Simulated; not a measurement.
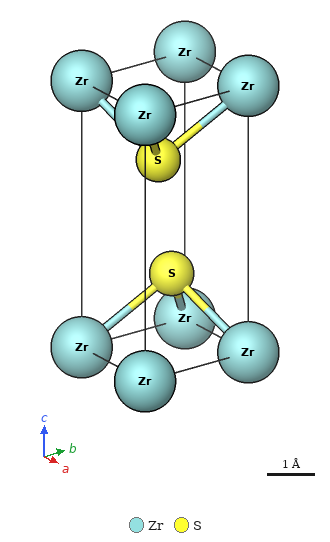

Fig. 1: The structure as given in the input (ball-and-stick view of the cell of the calculation, seen slightly off an axis). An atom can appear more than once, as a periodic image.

**Single-point calculation of ZrS2**

ZrS2 (P-3m1, 3 atoms in the cell), computed with DFT, PBEsol, PAW with the program's default frozen-core files, scalar-relativistic; levels and slopes on a fine mesh, independent-particle optical spectra, no spin polarisation.

The structure derives from a Materials Project entry. It belongs to a series of runs on one base structure; here: PAW files in place of LAPW.

**Input file**
```yaml
crystal:
  lattice:
    - [3.6271957992, 0.0, 0.0]
    - [-1.8135978996, 3.14124370661, 0.0]
    - [0.0, 0.0, 5.88520172334]
  atoms:
    - { symbol: Zr, position: [0.0, 0.0, 0.0] }
    - { symbol: S, position: [0.666666666667, 0.333333333333, 0.753060962175] }
    - { symbol: S, position: [0.333333333333, 0.666666666667, 0.246939037825] }
kpoints:
  mp_grid: { grid: [6, 6, 4] }
scf:
  occupations: { method: fixed }
hamiltonian:
  xc: pbesol
  pseudopotentials: { kind: paw }
output:
  forces: true
  stress: true
  eigenvalues: true
  eigenstates:
    nscf_kmesh: { grid: [10, 10, 6] }
    de_dk: true
    e_range: [-9, 10.76479849055]
  optics:
    e_range: [0, 25]
    de: 0.2
    sigma: 0.15
    bands: { spectra_wanted_up_to: 25 }
    nscf_kmesh: { grid: [10, 10, 6] }
checkpoint:
  write: ck
  write_wavefunctions: false
```

Machine: 2 threads of Arm Neoverse V2, 24 GiB of memory available, shared host.

Command:
```bash
dft run input.yaml --threads 2 --pin off --max-ram 6144MiB --backend cpu --events-out ev --progress --plain --runs-dir out
```

**Output**
```
Engine: dft, aarch64-unknown-linux-gnu
Pseudopotentials: kind: paw
Pseudopotential: Zr, paw, valence charge 12, recommended cutoff 420 eV (normal), Zr.paw
Pseudopotential: S, paw, valence charge 6, recommended cutoff 420 eV (normal), S.paw
Functional definition: PBEsol
  exchange = pbesol_x
  correlation = pbesol_c
Crystal: 3 atoms, lattice volume = 67.055 Å³
Basis set: ecut = 420 eV, 1303 PW (Γ), exchange–correlation on 50×50×80 points (8 copies of the dense FFT grid, shifted against one another)
Bands: 16, of which v1, the nominal top of the filled ones, is band 12 counted from 1 (11 counted from 0)
Symmetry: 12 space group operations
Space group: P-3m1 (ITA 164), of the structure as read, at distance tolerance 4.1e-5 Å
k-points: 24 of 144
Non-local potential: Zr, projectors of the file, l = 0: 3, l = 1: 2, l = 2: 2, l = 3: 2
Non-local potential: S, projectors of the file, l = 0: 2, l = 1: 2, l = 2: 2
PAW form: soft (Blöchl's): semilocal exchange-correlation on the pseudo side does not see the compensation charge
PAW frozen core: Zr, regenerated for the run's functional, and the local potential with it (the file was generated under x = pbe(κ = 0.804, μ = 0.2195149727645171), c = pbe(β = 0.06672455060314922))
PAW frozen core: S, regenerated for the run's functional, and the local potential with it (the file was generated under x = pbe(κ = 0.804, μ = 0.2195149727645171), c = pbe(β = 0.06672455060314922))
PAW one-centre angular grid: Zr, 590 points (default); XC on 64 Gauss nodes
PAW one-centre angular grid: S, 110 points (default); XC on 64 Gauss nodes
Initial density: superposition of atomic densities (neutral atoms: chi_scale 0, normalization atom), corrected by the library's trained network
Initial wavefunctions: pseudopotential atomic-orbital guess
Functional: x = pbesol(κ = 0.804, μ = 0.12345679012345678), c = pbesol(β = 0.046)
SCF iter   1: F=—  HF=-5903.151065 eV  |F-HF|=—  |Δ(HF+E_count)|=         —  Δρ=5.10e-3  dr2=3.76e-2  ethr=1.77e-3  ⟨swp⟩=4.7  Hψ=1880  notcnv=0  defer=34
preconditioner: auto → Resta (q_TF=auto, 2.299 Å⁻¹)  ε∞=6.4  [insulator: Δε(μ)=0.706 eV  Ē_g=7.807 eV  n_scr=22 (ndim 8)  ℏωp=18.1 eV  f_vac=0.015  ε∞_Penn≈6.4]
SCF iter   2: F=—  HF=-5903.143736 eV  |F-HF|=—  |Δ(HF+E_count)|=   7.33e-3  Δρ=1.67e-3  dr2=1.91e-3  ethr=1.57e-4  ⟨swp⟩=1.9  Hψ=612  notcnv=0  defer=44
SCF iter   3: F=—  HF=-5903.143582 eV  |F-HF|=—  |Δ(HF+E_count)|=   1.54e-4  Δρ=8.20e-4  dr2=4.71e-4  ethr=7.96e-6  ⟨swp⟩=3.0  Hψ=605  notcnv=0  defer=45
SCF iter   4: F=—  HF=-5903.143598 eV  |F-HF|=—  |Δ(HF+E_count)|=   1.59e-5  Δρ=1.26e-4  dr2=1.09e-5  ethr=1.96e-6  ⟨swp⟩=2.2  Hψ=619  notcnv=0  defer=45
SCF iter   5: F=—  HF=-5903.143643 eV  |F-HF|=—  |Δ(HF+E_count)|=   4.49e-5  Δρ=3.00e-5  dr2=8.56e-7  ethr=4.56e-8  ⟨swp⟩=2.1  Hψ=557  notcnv=0
SCF iter   6: F=—  HF=-5903.143647 eV  |F-HF|=—  |Δ(HF+E_count)|=   4.80e-6  Δρ=6.48e-6  dr2=5.57e-8  ethr=3.57e-9  ⟨swp⟩=2.0  Hψ=551  notcnv=0
SCF iter   7: F=—  HF=-5903.143647 eV  |F-HF|=—  |Δ(HF+E_count)|=   6.10e-8  Δρ=1.33e-6  dr2=2.01e-9  ethr=2.32e-10  ⟨swp⟩=2.0  Hψ=543  notcnv=0
SCF iter   8: F=—  HF=-5903.143647 eV  |F-HF|=—  |Δ(HF+E_count)|=   3.08e-9  Δρ=3.06e-7  dr2=1.06e-10  ethr=8.38e-12  ⟨swp⟩=2.1  Hψ=564  notcnv=0
SCF iter   9: F=-5903.143647 eV  HF=-5903.143647 eV  |F-HF|=9.09e-13  |Δ(HF+E_count)|=  1.08e-10  Δρ=6.02e-8  dr2=2.24e-12  ethr=1.00e-12  ⟨swp⟩=7.1  Hψ=2124  notcnv=0
SCF 1 converged in 9 iterations: F = -5903.143647 eV  dr2 = 2.24e-12
  greatest PAW one-centre occupation: 0.996 electrons in one spin orbital (limit 2), on the Zr atom at site 0 (counted from 0), in its partial waves of l = 0
```

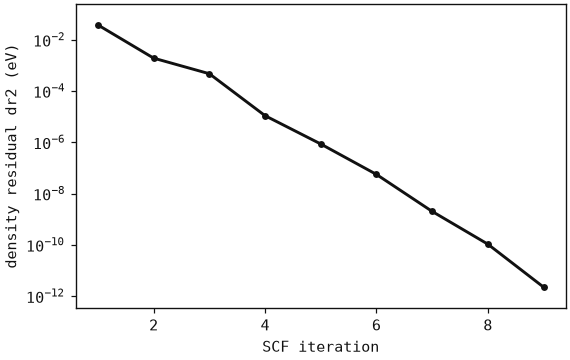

Fig. 2: Convergence of the self-consistent field: density residual dr2 against the SCF iteration. The residual falls at every step.

```
NSCF: frozen V_eff on 72 k-points
Optics k sum: 0 of 72 k-points
Optics k sum: 4 of 72 k-points
Optics k sum: 8 of 72 k-points
Optics k sum: 11 of 72 k-points
Optics k sum: 15 of 72 k-points
Optics k sum: 18 of 72 k-points
Optics k sum: 22 of 72 k-points
Optics k sum: 26 of 72 k-points
Optics k sum: 29 of 72 k-points
Optics k sum: 33 of 72 k-points
Optics k sum: 36 of 72 k-points
Optics k sum: 40 of 72 k-points
Optics k sum: 44 of 72 k-points
Optics k sum: 47 of 72 k-points
Optics k sum: 51 of 72 k-points
Optics k sum: 54 of 72 k-points
Optics k sum: 58 of 72 k-points
Optics k sum: 62 of 72 k-points
Optics k sum: 65 of 72 k-points
Optics k sum: 69 of 72 k-points
Optics k sum: 72 of 72 k-points
Optics k sum: 0 of 72 k-points
Optics k sum: 4 of 72 k-points
Optics k sum: 8 of 72 k-points
Optics k sum: 11 of 72 k-points
Optics k sum: 15 of 72 k-points
Optics k sum: 18 of 72 k-points
Optics k sum: 22 of 72 k-points
Optics k sum: 26 of 72 k-points
Optics k sum: 29 of 72 k-points
Optics k sum: 33 of 72 k-points
Optics k sum: 36 of 72 k-points
Optics k sum: 40 of 72 k-points
Optics k sum: 44 of 72 k-points
Optics k sum: 47 of 72 k-points
Optics k sum: 51 of 72 k-points
Optics k sum: 54 of 72 k-points
Optics k sum: 58 of 72 k-points
Optics k sum: 62 of 72 k-points
Optics k sum: 65 of 72 k-points
Optics k sum: 69 of 72 k-points
Optics k sum: 72 of 72 k-points
NSCF: frozen V_eff on 1 k-points
NSCF: frozen V_eff on 1 k-points
NSCF: frozen V_eff on 72 k-points
output.optics: what the bands over the 55 summed would add to eps1, eps2 and the energy-loss function is held between a lower and an upper bound (6 Lanczos steps). eps1, eps2 and their loss function (loss_summed_bands) are given on every row as the summed bands alone make them. Along an axis, on a row where the two bounds hold the loss function to about 1 % of the greater of itself and 0.5 % of |1/eps|, its cell (loss_completed) is given, with the completed eps1 and eps2 that it is formed of (a cell that is left empty reads nan in the table and null in the record). The two bounds hold it so along every axis on all 126 rows up to 25.000 eV. The run works to bound the rows up to 25.000 eV and no higher ones: a peak of the loss function over that energy may be left empty with no warning. To have the run work for it, set output.optics.bands.spectra_wanted_up_to to a higher energy. perfect_screening_sum, loss_f_sum_n_eff and, beside carriers, perfect_screening_limit are those of loss_summed_bands: over the bounded function the two sums would run over rows that are not all bounded, and lack what the bands left out lay past the top of the energy grid. Bounded is said of the bands left out alone, which are those that the basis at basis.ecutwfc holds: it says nothing of that cutoff, of the k-point mesh, of what the sum inside its cells errs by (eps2_relative_error), of the factors of all_electron_strengths, nor of how far the SCF is converged. The bands left out are taken at the k-points, and what their mean over the points' cells stands off that by is in neither bound: the run's estimate of it, which the test of a row counts in, is 0.02 % of |eps| at the most among the values given; where the mean stood off by over 0.5 % the points' spread read 0.1 to 3 times that
SCF converged after 9 iterations
Free energy (F): -5903.143647 eV
Harris-Foulkes:  -5903.143647 eV  (|F-HF|=9.09e-13)
Internal energy: -5903.143647 eV  (E = F + TS)
E sigma→0 (E₀):  -5903.143647 eV
Fermi energy:    7.184577 eV
--- Per-component energies (eV) ---
  E_band       = -162.028814
  E_kinetic    = 546.966127
  E_local      = -1299.275639  (includes V_loc(G=0)·N_el)
  E_nonlocal   = 136.679022
  E_hartree    = 455.196939
  E_xc         = -353.627787
  E_vxc        = -366.205778  (∫ρ·V_xc dr)
  E_paw        = -4067.738742  (= ΣΔE_a)
  E_vpaw       = -90.586470  (= ΣTr[D̂ρ^β])
  E_aug_tail   = 0.000025  (compensation charges beyond the density's cutoff)
  E_ewald      = -1321.633212
  E_core_change = 0.289619  (= ΣΔE_core)
  E_smearing   = -0.000000  (= −TS)
  E_closure    = 0.000000  (closes the sum)
  Σ components = -5903.143647   (vs F -5903.143647, Δ=0.00e0)
--- Forces (eV/Å), atoms counted from 1 ---
  atom   1  Zr    -0.00000000     0.00000000    -0.00000000
  atom   2  S      0.00000000     0.00000000     0.01296060
  atom   3  S      0.00000000    -0.00000000    -0.01296060
  max |Σ_I F_I| component: 3.70e-17 eV/Å
--- Stress (GPa, compression-positive) ---
        0.170962       0.000000       0.000000
        0.000000       0.170962       0.000000
        0.000000       0.000000      -0.087115
  P = ⅓ Tr σ = 0.0849 GPa (0.849 kbar)
--- Band table (eV; the first three rows and the last of 24) ---
  k-point 0: bands = ["-41.6146", "-19.7341", "-19.5622", "-19.5622", "-5.6131", "-4.0593", "2.5960", "4.3670", "4.3670", "7.1314", "7.1314", "7.1846", "8.7177", "8.7177", "9.4354", "12.1290"]
  k-point 1: bands = ["-41.6146", "-19.7345", "-19.5622", "-19.5622", "-5.4958", "-4.2516", "3.0406", "4.3867", "4.3867", "6.2847", "7.0586", "7.0586", "8.6990", "8.6990", "9.7293", "12.3248"]
  k-point 2: bands = ["-41.6146", "-19.7348", "-19.5622", "-19.5622", "-5.3344", "-4.4841", "3.7408", "4.4072", "4.4072", "5.2803", "6.9879", "6.9879", "8.6800", "8.6800", "9.8694", "12.5361"]
  k-point 23: bands = ["-41.5890", "-19.7698", "-19.7698", "-19.6578", "-4.2342", "-4.2342", "3.5600", "3.5600", "4.0369", "5.1030", "5.3192", "5.3192", "9.5282", "10.0307", "10.0307", "12.8806"]
--- Fermi surface from the table of eigenstates not read: on its mesh, or on one of the eight of every second point, the electrons fill whole bands (an insulator's do; a metal wants a denser output.eigenstates.nscf_kmesh) ---
```

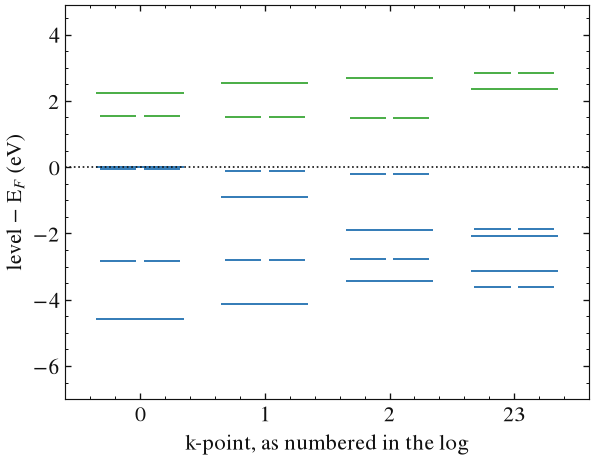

Fig. 3: Kohn–Sham levels near the Fermi level (dotted) at the few k-points that the log prints; levels within 0.02 eV of each other stand side by side. Among these points the highest filled and lowest empty levels are 1.50 eV apart; the gap on the full mesh, 0.78 eV, has an edge at a point that isn't printed.

**Results in brief**

```csv
quantity,value
outcome,converged
space group (tolerance 0.01 Å),P-3m1 (164)
electrons treated,24
free energy,−5903.1436 eV
Fermi energy,7.185 eV
gap on the k-point mesh,0.78 eV
pressure,0.08 GPa
largest force (length of the vector),0.013 eV/Å
wall time,2 min (CPU time 3.9 min)
peak memory,0.96 GiB
```
